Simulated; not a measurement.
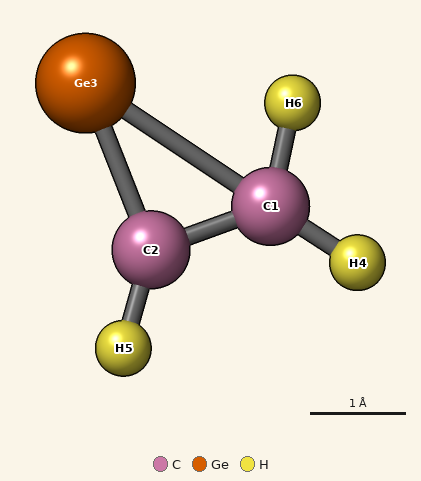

The structure (ball-and-stick view, seen on its broad side; atoms are numbered from 1 in the order of the input). Sticks mark near contacts. Bond lengths as drawn: C–C 1.34 Å, C–Ge 1.89 to 2.34 Å and C–H 1.08 to 1.12 Å.

# Single-point calculation, with input and output: C2H3Ge (charge +1)

The run: single-point calculation of C2H3Ge, charge +1. Method and program: RHF-CCSD(T), frozen core/def2-TZVPP.

The geometry comes from this level: PBE0-D4/def2-TZVP.

The input:
```yaml
crystal:
  periodic: [false, false, false]
  atoms:
    - {symbol: C, position_ang: [-0.383512, -0.420320, 0.199082]}
    - {symbol: C, position_ang: [0.576992, 0.210390, -0.492779]}
    - {symbol: Ge, position_ang: [0.313171, 1.793550, 0.501644]}
    - {symbol: H, position_ang: [-0.717095, -1.449612, 0.068368]}
    - {symbol: H, position_ang: [1.167109, -0.217782, -1.291491]}
    - {symbol: H, position_ang: [-0.956664, 0.083775, 1.015178]}
basis:
  gaussian: {orbitals: def2-TZVPP}
total_charge: 1
correlation: {method: ccsd_t}
```

Hardware: 2 threads of Arm Neoverse V2, 23 GiB of memory available, shared host.

Command:
```bash
dft run in.yaml --threads 2 --pin off --events-out ev --progress --plain --max-ram 4352MiB
```

Output:
```
Functional definition: HF
  name "HF"
  cite "Fock, Z. Phys. 61, 126 (1930) doi:10.1007/BF01340294"
  parent pbe
  exchange = exact_x
  correlation = 0
931 factors; integrals over basis functions are off by at most 1.0e-3 eV
mean field evaluation 1: about -58568.0279 eV, gradient 4.8e1 eV
mean field evaluation 2: about -58568.1853 eV, gradient 4.8e1 eV
mean field evaluation 4: about -58574.3337 eV, gradient 4.0e0 eV
mean field evaluation 8: about -58574.4054 eV, gradient 4.1e-1 eV
mean field evaluation 16: about -58568.0283 eV, gradient 4.8e1 eV
mean field evaluation 32: about -58549.7617 eV, gradient 2.0e1 eV
mean field -58574.40681269 eV, -2152.5697472073 hartree, gradient 1.2e-6 eV, S^2 0.000000; 1 other end points of the search recorded, 0 dependent functions left out
11 core orbitals not correlated: weight in the atoms' cores, before any rotation towards them, 1.000 or more for the frozen orbitals, at most 0.000 for the correlated occupied ones
reference -58574.40681269 eV, -2152.5697472073 hartree; 12, 12 occupied and 129, 129 virtual orbitals, 931 factors
second order -14.16471842 eV of doubles, -0.00000000 eV of singles
cycle   1  -14.14469533 eV  change    2.0e-2 eV  update   9.3e-2
cycle   2  -14.60388716 eV  change   -4.6e-1 eV  update   2.9e-2
cycle   3  -14.67048976 eV  change   -6.7e-2 eV  update   1.4e-2
cycle   4  -14.66403509 eV  change    6.5e-3 eV  update   4.0e-3
cycle   5  -14.66530205 eV  change   -1.3e-3 eV  update   2.0e-3
cycle   6  -14.66575293 eV  change   -4.5e-4 eV  update   9.5e-4
cycle   7  -14.66552860 eV  change    2.2e-4 eV  update   3.4e-4
cycle   8  -14.66559102 eV  change   -6.2e-5 eV  update   1.3e-4
cycle   9  -14.66557444 eV  change    1.7e-5 eV  update   4.9e-5
cycle  10  -14.66553710 eV  change    3.7e-5 eV  update   2.2e-5
cycle  11  -14.66555414 eV  change   -1.7e-5 eV  update   8.3e-6
```

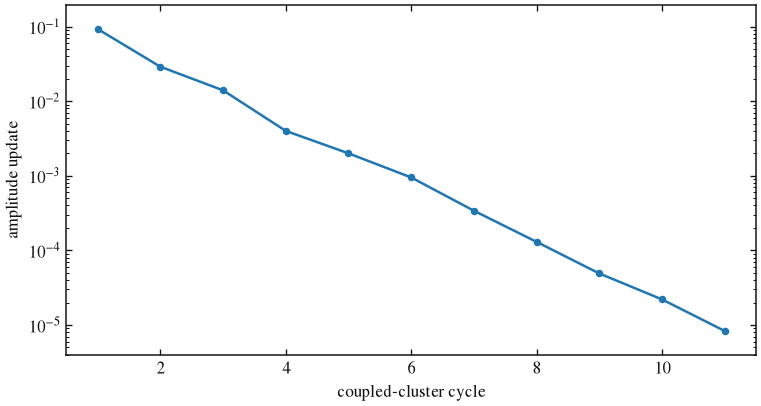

Convergence of the coupled-cluster equations: amplitude update against the coupled-cluster cycle. The residual falls at every step.

```
perturbative correction -0.68666309 eV, -0.0252344032 hartree
Total energy: -58589.75902992 eV, -2153.1339307846 hartree
```

Results in brief:

```tsv
quantity	value
outcome	converged
total energy	−58589.7590 eV
mean-field energy	−58574.4068 eV
CCSD correlation	−14.6656 eV
(T) correction	−0.6867 eV
T1 diagnostic	0.012
SCF solution under orbital rotations	stable
wall time	27 s (CPU time 52 s)
peak memory	1 GiB
```
